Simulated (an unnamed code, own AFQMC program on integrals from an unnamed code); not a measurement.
**In2H2Cl4O2 (singlet): AFQMC on the coupled-cluster ladder, def2-SVP**

How near does AFQMC come to the top of the ladder for In2H2Cl4O2 (singlet)?

Computed with the unnamed code, Gaussian basis, and an in-house AFQMC program on its integrals; all values are calculated. Level: def2-SVP, frozen cores.

The runs, in order: CCSD(T) on RHF; PBE (unrestricted); CCSD(T) on RHF; MP2 on RHF; PBE (unrestricted); r2SCAN (unrestricted); r2SCAN (unrestricted); PBE0 (unrestricted); PBE0 (unrestricted); B3LYP (unrestricted); wB97M-V (unrestricted); B3LYP (unrestricted); B2PLYP (unrestricted); wB97M-V (unrestricted); B2PLYP (unrestricted); Phaseless AFQMC, CISD trial on RHF; UHF.

## 1. The system

The geometry is a PBE0/def2-SVP stationary point (not a proven minimum). No spin-orbit coupling is included. Elements past krypton take def2 core potentials.

10 atoms, charge 0, spin multiplicity 1.

Atoms are counted from 1 here; the program's logs count them from 0.

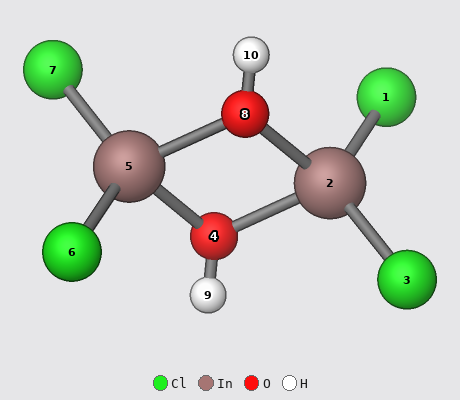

The structure; chlorine green, indium brown, oxygen red, hydrogen white; atoms are numbered from 1 in the order of the file.

## 2. CCSD(T) on RHF

in.yaml

```yaml
crystal:
  periodic: [false, false, false]
  atoms:
    - {symbol: Cl, position_ang: [-0.045323, -3.446402, -0.082347]}
    - {symbol: In, position_ang: [0.536477, -1.366068, 0.790907]}
    - {symbol: Cl, position_ang: [1.830030, -1.105238, 2.711186]}
    - {symbol: O, position_ang: [-1.045781, 0.063689, 0.820393]}
    - {symbol: In, position_ang: [-0.538650, 1.364903, -0.791523]}
    - {symbol: Cl, position_ang: [0.036688, 3.451835, 0.070175]}
    - {symbol: Cl, position_ang: [-1.831641, 1.089308, -2.710142]}
    - {symbol: O, position_ang: [1.048688, -0.059487, -0.815194]}
    - {symbol: H, position_ang: [-1.373399, 0.418695, 1.655785]}
    - {symbol: H, position_ang: [1.382910, -0.411234, -1.649239]}
basis:
  gaussian: {orbitals: def2-SVP}
magnetization: {spin_polarized: false}
correlation: {method: ccsd_t, electrons: outside_noble_gas, hamiltonian_folder: ham}
```

On the command line:

```bash
> dft run in.yaml --threads 1 --pin off --events-out ev --progress --plain --max-ram 24576MiB --backend cuda --devices 0, --max-vram 18GiB
```

Log:

```text
Functional definition: HF
  name "HF"
  cite "Fock, Z. Phys. 61, 126 (1930) doi:10.1007/BF01340294"
  parent pbe
  exchange = exact_x
  correlation = 0
1672 factors; integrals over basis functions are off by at most 4.9e-4 eV
mean field evaluation 1: about -64403.0485 eV, gradient 4.7e1 eV
mean field evaluation 2: about -64403.0940 eV, gradient 4.7e1 eV
mean field evaluation 4: about -64407.8059 eV, gradient 3.3e0 eV
mean field evaluation 8: about -64407.8409 eV, gradient 9.3e-5 eV
mean field evaluation 16: about -64407.7833 eV, gradient 1.4e-1 eV
mean field -64407.84091036 eV, -2366.9444962530 hartree, gradient 2.9e-6 eV, S^2 0.000000; 0 other end points of the search recorded, 0 dependent functions left out
40 core orbitals not correlated, not the lowest: weight in the atoms' cores, before any rotation towards them, 0.717 or more for the frozen orbitals, at most 0.261 for the correlated occupied ones
reference -64407.84091036 eV, -2366.9444962530 hartree; 24, 24 occupied and 98, 98 virtual orbitals, 1672 factors
second order -27.64627104 eV of doubles, -0.00000000 eV of singles
cycle   1  -28.49530857 eV  change   -8.5e-1 eV  update   1.1e-1
cycle   2  -29.03270383 eV  change   -5.4e-1 eV  update   3.2e-2
cycle   3  -29.17489906 eV  change   -1.4e-1 eV  update   1.7e-2
cycle   4  -29.16913813 eV  change    5.8e-3 eV  update   3.4e-3
cycle   5  -29.16677010 eV  change    2.4e-3 eV  update   1.2e-3
cycle   6  -29.16665337 eV  change    1.2e-4 eV  update   3.7e-4
cycle   7  -29.16645724 eV  change    2.0e-4 eV  update   1.4e-4
cycle   8  -29.16644534 eV  change    1.2e-5 eV  update   4.8e-5
perturbative correction -0.61468672 eV, -0.0225893202 hartree
Total energy: -64437.62204241 eV, -2368.0389326698 hartree
```

Wall time 5.5 s (1 × NVIDIA H100 80GB HBM3 with 1 thread of AMD EPYC 7R13 (Zen 3), shared host); peak host memory 0.78 GiB.

From the report: correlation -29.7811 eV; T1 0.011; largest double amplitude 0.02.

This run also writes the integrals to the folder ham.

## 3. PBE (unrestricted)

Edit in.yaml of step 2 so:

```diff
@@ -15,3 +15,4 @@
   gaussian: {orbitals: def2-SVP}
-magnetization: {spin_polarized: false}
-correlation: {method: ccsd_t, electrons: outside_noble_gas, hamiltonian_folder: ham}
+magnetization: {spin_polarized: true, initial_magnetization: 0}
+hamiltonian: {xc: {name: PBE}}
+output: {orbitals: {seedname: orbitals}}
```

On the command line:

```bash
> dft run in.yaml --threads 1 --pin off --events-out ev --progress --plain --max-ram 8192MiB --backend cpu
```

Log:

```text
Functional definition: PBE
  name "PBE"
  cite "Perdew, Burke & Ernzerhof, Phys. Rev. Lett. 77, 3865 (1996) doi:10.1103/PhysRevLett.77.3865"
  parent pbe
  parameter kappa = 0.804
  parameter beta = 0.06672455060314922
  exchange = pbe_x(kappa = kappa, mu = beta*pi^2/3)
  correlation = pbe_c(beta = beta)
1814 factors; their error is unknown
mean field evaluation 1: about -64516.7236 eV, gradient 5.8e1 eV
mean field evaluation 2: about -64410.3711 eV, gradient 1.5e2 eV
mean field evaluation 4: about -64528.2441 eV, gradient 1.4e1 eV
mean field evaluation 8: about -64529.2687 eV, gradient 8.7e-2 eV
mean field evaluation 16: about -64529.2688 eV, gradient 9.2e-6 eV
mean field -64529.26877741 eV, -2371.4068880603 hartree, gradient 9.3e-6 eV, S^2 0.000000; 0 other end points of the search recorded, 0 dependent functions left out
reference -64529.26884148 eV, -2371.4068904151 hartree; 64, 64 occupied and 98, 98 virtual orbitals, 1814 factors
Total energy: -64529.26884148 eV, -2371.4068904151 hartree
```

Wall time 11 s (1 thread of AMD EPYC 7R13 (Zen 3), shared host); peak memory 0.73 GiB.

From the report: ⟨S²⟩ of the determinant 0.000 (pure singlet: 0.00).

## 4. CCSD(T) on RHF

Edit in.yaml of step 3 so:

```diff
@@ -14,5 +14,4 @@
 basis:
-  gaussian: {orbitals: def2-SVP}
-magnetization: {spin_polarized: true, initial_magnetization: 0}
-hamiltonian: {xc: {name: PBE}}
-output: {orbitals: {seedname: orbitals}}
+  gaussian: {orbitals: def2-TZVPP}
+magnetization: {spin_polarized: false}
+correlation: {method: ccsd_t, electrons: outside_noble_gas}
```

On the command line:

```bash
> dft run in.yaml --threads 1 --pin off --events-out ev --progress --plain --max-ram 24576MiB --backend cuda --devices 0, --max-vram 18GiB
```

Log, cut to the lines that bear on the results:

```text
Functional definition: HF
  name "HF"
  cite "Fock, Z. Phys. 61, 126 (1930) doi:10.1007/BF01340294"
  parent pbe
[...]
2518 factors; integrals over basis functions are off by at most 8.0e-4 eV
[...]
mean field -64430.45715617 eV, -2367.7756279568 hartree, gradient 1.2e-6 eV, S^2 0.000000; 0 other end points of the search recorded, 0 dependent functions left out
40 core orbitals not correlated, not the lowest: weight in the atoms' cores, before any rotation towards them, 0.650 or more for the frozen orbitals, at most 0.331 for the correlated occupied ones
reference -64430.45715617 eV, -2367.7756279568 hartree; 24, 24 occupied and 294, 294 virtual orbitals, 2518 factors
second order -37.43043867 eV of doubles, -0.00000000 eV of singles
cycle   1  -38.25978441 eV  change   -8.3e-1 eV  update   1.2e-1
[...]
cycle   8  -39.16509717 eV  change    3.5e-5 eV  update   5.3e-5
perturbative correction -1.57448479 eV, -0.0578612488 hartree
Total energy: -64471.19673813 eV, -2369.2727799797 hartree
```

Wall time 10 s (1 × NVIDIA H100 80GB HBM3 with 1 thread of AMD EPYC 7R13 (Zen 3), shared host); peak host memory 0.88 GiB.

From the report: correlation -40.7396 eV; T1 0.010; largest double amplitude 0.01.

## 5. MP2 on RHF

Edit in.yaml of step 4 so:

```diff
@@ -14,4 +14,4 @@
 basis:
-  gaussian: {orbitals: def2-TZVPP}
+  gaussian: {orbitals: "def2-QZVPP.json"}
 magnetization: {spin_polarized: false}
-correlation: {method: ccsd_t, electrons: outside_noble_gas}
+correlation: {method: mp2, electrons: outside_noble_gas}
```

Launched as before.

Log:

```text
Functional definition: HF
  name "HF"
  cite "Fock, Z. Phys. 61, 126 (1930) doi:10.1007/BF01340294"
  parent pbe
  exchange = exact_x
  correlation = 0
3798 factors; integrals over basis functions are off by at most 6.7e-4 eV
mean field evaluation 1: about -64426.0814 eV, gradient 5.5e1 eV
mean field evaluation 2: about -64426.3509 eV, gradient 5.6e1 eV
mean field evaluation 4: about -64432.0567 eV, gradient 3.8e0 eV
mean field evaluation 8: about -64432.1221 eV, gradient 2.9e-1 eV
mean field evaluation 16: about -64432.1232 eV, gradient 1.2e-6 eV
mean field -64432.12315850 eV, -2367.8368524132 hartree, gradient 1.2e-6 eV, S^2 0.000000; 0 other end points of the search recorded, 0 dependent functions left out
40 core orbitals not correlated, not the lowest: weight in the atoms' cores, before any rotation towards them, 0.644 or more for the frozen orbitals, at most 0.336 for the correlated occupied ones
reference -64432.12315850 eV, -2367.8368524132 hartree; 24, 24 occupied and 554, 554 virtual orbitals, 3798 factors
second order -40.94438796 eV of doubles, -0.00000000 eV of singles
Total energy: -64473.06754646 eV, -2369.3415309175 hartree
```

Run time: 11 s. Hardware: 1 × NVIDIA H100 80GB HBM3 with 1 thread of AMD EPYC 7R13 (Zen 3), shared host; peak host memory 1.2 GiB.

## 6. PBE (unrestricted)

Edit in.yaml of step 5 so:

```diff
@@ -14,4 +14,5 @@
 basis:
-  gaussian: {orbitals: "def2-QZVPP.json"}
-magnetization: {spin_polarized: false}
-correlation: {method: mp2, electrons: outside_noble_gas}
+  gaussian: {orbitals: def2-TZVP}
+magnetization: {spin_polarized: true, initial_magnetization: 0}
+hamiltonian: {xc: {name: PBE}}
+output: {orbitals: {seedname: orbitals}}
```

Launched as before.

Log:

```text
Functional definition: PBE
  name "PBE"
  cite "Perdew, Burke & Ernzerhof, Phys. Rev. Lett. 77, 3865 (1996) doi:10.1103/PhysRevLett.77.3865"
  parent pbe
  parameter kappa = 0.804
  parameter beta = 0.06672455060314922
  exchange = pbe_x(kappa = kappa, mu = beta*pi^2/3)
  correlation = pbe_c(beta = beta)
2190 factors; their error is unknown
mean field evaluation 1: about -64536.2907 eV, gradient 6.9e1 eV
mean field evaluation 2: about -64405.5943 eV, gradient 1.7e2 eV
mean field evaluation 4: about -64550.9190 eV, gradient 1.7e1 eV
mean field evaluation 8: about -64552.2748 eV, gradient 2.9e-1 eV
mean field evaluation 16: about -64552.2601 eV, gradient 3.1e-4 eV
mean field -64552.26012554 eV, -2372.2518045201 hartree, gradient 1.1e-5 eV, S^2 0.000000; 0 other end points of the search recorded, 0 dependent functions left out
reference -64552.26020467 eV, -2372.2518074280 hartree; 64, 64 occupied and 258, 258 virtual orbitals, 2190 factors
Total energy: -64552.26020467 eV, -2372.2518074280 hartree
```

It took 9.5 s on 1 × NVIDIA H100 80GB HBM3 with 1 thread of AMD EPYC 7R13 (Zen 3), shared host; peak host memory 0.93 GiB.

From the report: ⟨S²⟩ of the determinant 0.000 (pure singlet: 0.00).

## 7. r2SCAN (unrestricted)

Edit in.yaml of step 6 so:

```diff
@@ -14,5 +14,4 @@
 basis:
-  gaussian: {orbitals: def2-TZVP}
+  gaussian: {orbitals: def2-SVP}
 magnetization: {spin_polarized: true, initial_magnetization: 0}
-hamiltonian: {xc: {name: PBE}}
-output: {orbitals: {seedname: orbitals}}
+hamiltonian: {xc: {name: r2SCAN}}
```

On the command line:

```bash
> dft run in.yaml --threads 1 --pin off --events-out ev --progress --plain --max-ram 8192MiB --backend cpu
```

Log:

```text
Functional definition: r2SCAN
  name "r2SCAN"
  cite "Furness, Kaplan, Ning, Perdew & Sun, J. Phys. Chem. Lett. 11, 8208 (2020) doi:10.1021/acs.jpclett.0c02405"
  cite "Furness, Kaplan, Ning, Perdew & Sun, J. Phys. Chem. Lett. 11, 9248 (2020) doi:10.1021/acs.jpclett.0c03077"
  parent r2scan
  parameter k0 = 0.174
  parameter k1 = 0.065
  parameter a1 = 4.9479
  exchange = r2scan_x(k0 = k0, k1 = k1, a1 = a1)
  correlation = r2scan_c
1814 factors; their error is unknown
mean field evaluation 1: about -64542.5767 eV, gradient 5.4e1 eV
mean field evaluation 2: about -64492.9683 eV, gradient 1.2e2 eV
mean field evaluation 4: about -64552.9086 eV, gradient 9.2e0 eV
mean field evaluation 8: about -64553.3774 eV, gradient 3.1e-1 eV
mean field evaluation 16: about -64553.3115 eV, gradient 8.6e-5 eV
mean field -64553.31145544 eV, -2372.2904401812 hartree, gradient 8.6e-5 eV, S^2 0.000000; 0 other end points of the search recorded, 0 dependent functions left out
reference -64553.31148193 eV, -2372.2904411547 hartree; 64, 64 occupied and 98, 98 virtual orbitals, 1814 factors
Total energy: -64553.31148193 eV, -2372.2904411547 hartree
```

Run time: 32 s. Hardware: 1 thread of AMD EPYC 7R13 (Zen 3), shared host; peak memory 0.73 GiB.

From the report: ⟨S²⟩ of the determinant 0.000 (pure singlet: 0.00).

## 8. r2SCAN (unrestricted)

Edit in.yaml of step 7 so:

```diff
@@ -14,3 +14,3 @@
 basis:
-  gaussian: {orbitals: def2-SVP}
+  gaussian: {orbitals: def2-TZVP}
 magnetization: {spin_polarized: true, initial_magnetization: 0}
```

On the command line:

```bash
> dft run in.yaml --threads 1 --pin off --events-out ev --progress --plain --max-ram 24576MiB --backend cuda --devices 0, --max-vram 18GiB
```

Log:

```text
Functional definition: r2SCAN
  name "r2SCAN"
  cite "Furness, Kaplan, Ning, Perdew & Sun, J. Phys. Chem. Lett. 11, 8208 (2020) doi:10.1021/acs.jpclett.0c02405"
  cite "Furness, Kaplan, Ning, Perdew & Sun, J. Phys. Chem. Lett. 11, 9248 (2020) doi:10.1021/acs.jpclett.0c03077"
  parent r2scan
  parameter k0 = 0.174
  parameter k1 = 0.065
  parameter a1 = 4.9479
  exchange = r2scan_x(k0 = k0, k1 = k1, a1 = a1)
  correlation = r2scan_c
2190 factors; their error is unknown
mean field evaluation 1: about -64562.4153 eV, gradient 6.4e1 eV
mean field evaluation 2: about -64489.9687 eV, gradient 1.4e2 eV
mean field evaluation 4: about -64575.2574 eV, gradient 1.3e1 eV
mean field evaluation 8: about -64575.9690 eV, gradient 2.2e-1 eV
mean field evaluation 16: about -64575.9543 eV, gradient 3.2e-4 eV
mean field -64575.95431386 eV, -2373.1225498803 hartree, gradient 4.3e-5 eV, S^2 0.000000; 0 other end points of the search recorded, 0 dependent functions left out
reference -64575.95434254 eV, -2373.1225509345 hartree; 64, 64 occupied and 258, 258 virtual orbitals, 2190 factors
Total energy: -64575.95434254 eV, -2373.1225509345 hartree
```

Run time: 12 s. Hardware: 1 × NVIDIA H100 80GB HBM3 with 1 thread of AMD EPYC 7R13 (Zen 3), shared host; peak host memory 1 GiB.

From the report: ⟨S²⟩ of the determinant 0.000 (pure singlet: 0.00).

## 9. PBE0 (unrestricted)

Edit in.yaml of step 8 so:

```diff
@@ -16,2 +16,3 @@
 magnetization: {spin_polarized: true, initial_magnetization: 0}
-hamiltonian: {xc: {name: r2SCAN}}
+hamiltonian: {xc: {name: PBE0}}
+output: {orbitals: {seedname: orbitals}}
```

The command is unchanged.

Log:

```text
Functional definition: PBE0
  name "PBE0"
  cite "Adamo & Barone, J. Chem. Phys. 110, 6158 (1999) doi:10.1063/1.478522"
  cite "Perdew, Burke & Ernzerhof, Phys. Rev. Lett. 77, 3865 (1996) doi:10.1103/PhysRevLett.77.3865"
  parent pbe
  parameter a = 0.25
  parameter kappa = 0.804
  parameter beta = 0.06672455060314922
  exchange = (1 - a)*pbe_x(kappa = kappa, mu = beta*pi^2/3) + a*exact_x
  correlation = pbe_c(beta = beta)
2424 factors; their error is unknown
mean field evaluation 1: about -64545.0562 eV, gradient 5.8e1 eV
mean field evaluation 2: about -64519.9341 eV, gradient 1.0e2 eV
mean field evaluation 4: about -64555.9195 eV, gradient 5.1e0 eV
mean field evaluation 8: about -64556.0243 eV, gradient 2.7e-2 eV
mean field evaluation 16: about -64556.2648 eV, gradient 6.7e-5 eV
mean field -64556.26478377 eV, -2372.3989729958 hartree, gradient 1.5e-5 eV, S^2 0.000000; 0 other end points of the search recorded, 0 dependent functions left out
reference -64556.26484060 eV, -2372.3989750840 hartree; 64, 64 occupied and 258, 258 virtual orbitals, 2424 factors
Total energy: -64556.26484060 eV, -2372.3989750840 hartree
```

Run time: 8.5 s. Hardware: 1 × NVIDIA H100 80GB HBM3 with 1 thread of AMD EPYC 7R13 (Zen 3), shared host; peak host memory 0.94 GiB.

From the report: ⟨S²⟩ of the determinant 0.000 (pure singlet: 0.00).

## 10. PBE0 (unrestricted)

Edit in.yaml of step 9 so:

```diff
@@ -14,3 +14,3 @@
 basis:
-  gaussian: {orbitals: def2-TZVP}
+  gaussian: {orbitals: def2-SVP}
 magnetization: {spin_polarized: true, initial_magnetization: 0}
```

On the command line:

```bash
> dft run in.yaml --threads 1 --pin off --events-out ev --progress --plain --max-ram 8192MiB --backend cpu
```

Log:

```text
Functional definition: PBE0
  name "PBE0"
  cite "Adamo & Barone, J. Chem. Phys. 110, 6158 (1999) doi:10.1063/1.478522"
  cite "Perdew, Burke & Ernzerhof, Phys. Rev. Lett. 77, 3865 (1996) doi:10.1103/PhysRevLett.77.3865"
  parent pbe
  parameter a = 0.25
  parameter kappa = 0.804
  parameter beta = 0.06672455060314922
  exchange = (1 - a)*pbe_x(kappa = kappa, mu = beta*pi^2/3) + a*exact_x
  correlation = pbe_c(beta = beta)
1672 factors; integrals over basis functions are off by at most 4.9e-4 eV
mean field evaluation 1: about -64524.4956 eV, gradient 4.9e1 eV
mean field evaluation 2: about -64507.8175 eV, gradient 8.2e1 eV
mean field evaluation 4: about -64533.3435 eV, gradient 3.3e0 eV
mean field evaluation 8: about -64533.5699 eV, gradient 1.7e-1 eV
mean field evaluation 16: about -64533.5700 eV, gradient 1.9e-5 eV
mean field -64533.57003710 eV, -2371.5649564385 hartree, gradient 1.9e-5 eV, S^2 0.000000; 0 other end points of the search recorded, 0 dependent functions left out
reference -64533.57008520 eV, -2371.5649582061 hartree; 64, 64 occupied and 98, 98 virtual orbitals, 1672 factors
Total energy: -64533.57008520 eV, -2371.5649582061 hartree
```

Run time: 20 s. Hardware: 1 thread of AMD EPYC 7R13 (Zen 3), shared host; peak memory 0.88 GiB.

From the report: ⟨S²⟩ of the determinant 0.000 (pure singlet: 0.00).

## 11. B3LYP (unrestricted)

Edit in.yaml of step 10 so:

```diff
@@ -14,5 +14,4 @@
 basis:
-  gaussian: {orbitals: def2-SVP}
+  gaussian: {orbitals: def2-TZVP}
 magnetization: {spin_polarized: true, initial_magnetization: 0}
-hamiltonian: {xc: {name: PBE0}}
-output: {orbitals: {seedname: orbitals}}
+hamiltonian: {xc: {name: B3LYP}}
```

On the command line:

```bash
> dft run in.yaml --threads 1 --pin off --events-out ev --progress --plain --max-ram 24576MiB --backend cuda --devices 0, --max-vram 18GiB
```

Log, cut to the lines that bear on the results:

```text
Functional definition: B3LYP
  name "B3LYP"
  cite "Stephens, Devlin, Chabalowski & Frisch, J. Phys. Chem. 98, 11623 (1994) doi:10.1021/j100096a001"
  cite "Becke, Phys. Rev. A 38, 3098 (1988) doi:10.1103/PhysRevA.38.3098"
  cite "Lee, Yang & Parr, Phys. Rev. B 37, 785 (1988) doi:10.1103/PhysRevB.37.785"
  cite "Vosko, Wilk & Nusair, Can. J. Phys. 58, 1200 (1980) doi:10.1139/p80-159"
[...]
2372 factors; their error is unknown
[...]
mean field -64582.07390719 eV, -2373.3474407872 hartree, gradient 3.4e-5 eV, S^2 0.000000; 0 other end points of the search recorded, 0 dependent functions left out
reference -64582.07429318 eV, -2373.3474549721 hartree; 64, 64 occupied and 258, 258 virtual orbitals, 2372 factors
Total energy: -64582.07429318 eV, -2373.3474549721 hartree
```

It took 8.5 s on 1 × NVIDIA H100 80GB HBM3 with 1 thread of AMD EPYC 7R13 (Zen 3), shared host; peak host memory 0.95 GiB.

From the report: ⟨S²⟩ of the determinant 0.000 (pure singlet: 0.00).

## 12. wB97M-V (unrestricted)

Edit in.yaml of step 11 so:

```diff
@@ -16,2 +16,3 @@
 magnetization: {spin_polarized: true, initial_magnetization: 0}
-hamiltonian: {xc: {name: B3LYP}}
+hamiltonian: {xc: {name: wB97M-V}}
+output: {orbitals: {seedname: orbitals}}
```

The command is unchanged.

Log, cut to the lines that bear on the results:

```text
Functional definition: wB97M-V
  name "wB97M-V"
  cite "Mardirossian & Head-Gordon, J. Chem. Phys. 144, 214110 (2016) doi:10.1063/1.4952647"
  cite "Becke, J. Chem. Phys. 107, 8554 (1997) doi:10.1063/1.475007"
  cite "Vydrov & Van Voorhis, J. Chem. Phys. 133, 244103 (2010) doi:10.1063/1.3521275"
  # Of w^i u^j: cxij and so on, Table III.
[...]
  gx(w, u) = 1 - cx + cx01*u + cx10*w
  gss(w, u) = css00 + css04*u^4 + css10*w + css20*w^2 + css43*w^4*u^3
  gos(w, u) = cos00 + cos10*w + (cos20 + cos21*u)*w^2 + (cos60 + cos61*u)*w^6
[...]
      + integral(e_c_pw_mod_opposite_spin*gos(b97_w_opposite, b97_u_opposite)) + vv10(b, c)
2290 factors; their error is unknown
424 factors; integrals over basis functions are off by at most 1.6e-5 eV
[...]
mean field -64571.05486546 eV, -2372.9424984726 hartree, gradient 8.4e-5 eV, S^2 0.000000; 0 other end points of the search recorded, 0 dependent functions left out
reference -64571.05495738 eV, -2372.9425018505 hartree; 64, 64 occupied and 258, 258 virtual orbitals, 2290 factors
Total energy: -64571.05495738 eV, -2372.9425018505 hartree
```

It took 12 s on 1 × NVIDIA H100 80GB HBM3 with 1 thread of AMD EPYC 7R13 (Zen 3), shared host; peak host memory 1.2 GiB.

From the report: ⟨S²⟩ of the determinant 0.000 (pure singlet: 0.00).

## 13. B3LYP (unrestricted)

Edit in.yaml of step 12 so:

```diff
@@ -14,5 +14,4 @@
 basis:
-  gaussian: {orbitals: def2-TZVP}
+  gaussian: {orbitals: def2-SVP}
 magnetization: {spin_polarized: true, initial_magnetization: 0}
-hamiltonian: {xc: {name: wB97M-V}}
-output: {orbitals: {seedname: orbitals}}
+hamiltonian: {xc: {name: B3LYP}}
```

On the command line:

```bash
> dft run in.yaml --threads 1 --pin off --events-out ev --progress --plain --max-ram 8192MiB --backend cpu
```

Log, cut to the lines that bear on the results:

```text
Functional definition: B3LYP
  name "B3LYP"
  cite "Stephens, Devlin, Chabalowski & Frisch, J. Phys. Chem. 98, 11623 (1994) doi:10.1021/j100096a001"
  cite "Becke, Phys. Rev. A 38, 3098 (1988) doi:10.1103/PhysRevA.38.3098"
  cite "Lee, Yang & Parr, Phys. Rev. B 37, 785 (1988) doi:10.1103/PhysRevB.37.785"
  cite "Vosko, Wilk & Nusair, Can. J. Phys. 58, 1200 (1980) doi:10.1139/p80-159"
[...]
1672 factors; integrals over basis functions are off by at most 4.9e-4 eV
[...]
mean field -64559.08235022 eV, -2372.5025166530 hartree, gradient 2.0e-5 eV, S^2 0.000000; 0 other end points of the search recorded, 0 dependent functions left out
reference -64559.08269897 eV, -2372.5025294690 hartree; 64, 64 occupied and 98, 98 virtual orbitals, 1672 factors
Total energy: -64559.08269897 eV, -2372.5025294690 hartree
```

Wall time 20 s (1 thread of AMD EPYC 7R13 (Zen 3), shared host); peak memory 0.88 GiB.

From the report: ⟨S²⟩ of the determinant 0.000 (pure singlet: 0.00).

(Continued in part 2 of 2.)
